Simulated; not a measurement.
# Al₂Pt with a Pt vacancy: what is left of the bands

Al₂Pt (space group Fm3̄m) with one Pt atom missing from a supercell that would hold 24 atoms, 8 of them Pt. The shading is the changed cell's spectral weight at each wave vector k of the small cell; thin lines are the bands of the unchanged one, joined by number, so that crossings can look like narrow gaps. For this picture levels are drawn 120 meV wide (full width at half height); dark means much weight. Taken from a PBE calculation by the program (a plane-wave cutoff of 420 eV and 4 × 4 × 4 k-points). Zero is the Fermi level.

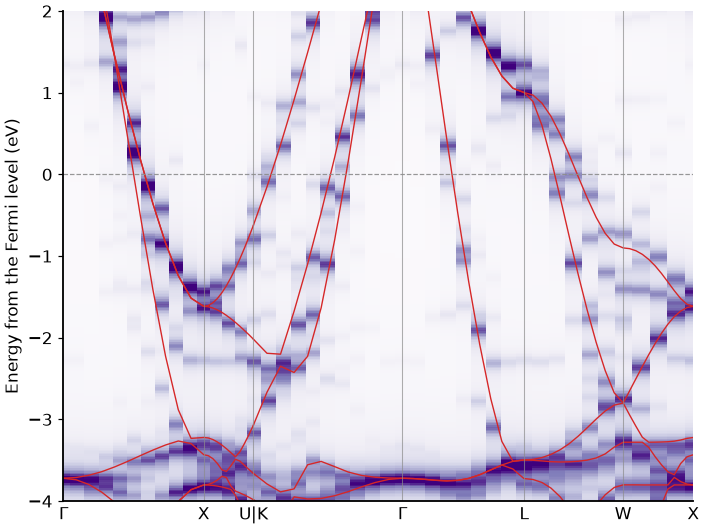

Below the Fermi level, down to −4.0 eV, 24 % of the weight still sits in levels that hold at least 0.8 of a state (levels at one energy counted together); 48 % is spread over levels that hold less than half. So the vacancy mixes the small cell's wave vectors strongly. One arrangement in one small supercell stands for many here, so single split levels mean little. Spin–orbit coupling is left out; with Pt it would split and shift some states.

Run times and hardware (PBE, cutoff 420 eV), all on 4 threads of AMD EPYC 7B13 (Zen 3), shared host:

| run | formula | atoms | k-mesh | dense mesh | wall time |
| --- | --- | --- | --- | --- | --- |
| SCF, bands and DOS | Al2Pt | 3 | 12×12×12 | 16×16×16 | 3.8 s |
| SCF, states at listed k-points and DOS | Al16Pt7 | 23 | 4×4×4 | – | 29 s |
